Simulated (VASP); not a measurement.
# Bands of CdS along high-symmetry lines, by element

Hawleyite (CdS) (space group F4̄3m, No. 216); a = 5.833 Å. A TB-mBJ calculation with spin–orbit coupling by VASP (a plane-wave cutoff of 350 eV and 6 × 6 × 6 k-points). The size of the dots shows how much of each state lies on each element, as shares of the weight projected on atoms.

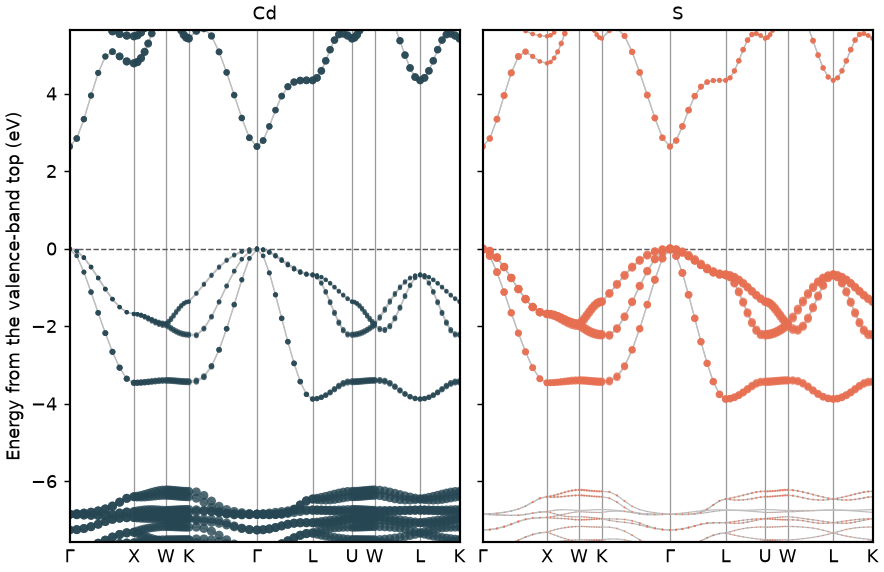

At the valence-band top, at Γ, 79 % of the weight lies on S and 21 % on Cd. At the conduction-band bottom, at Γ, 55 % of the weight lies on Cd and 45 % on S. Both band edges lie at Γ on this path. The smallest gap on the path, 2.63 eV, is a vertical one to within 0.01 eV.

The run (VASP, SCF and bands, TB-mBJ, spin-orbit, CdS, 2 atoms, k-mesh 6×6×6, cutoff 350 eV) took 90 s on 4 MPI ranks of AMD EPYC 9R45 (Zen 5), shared host.
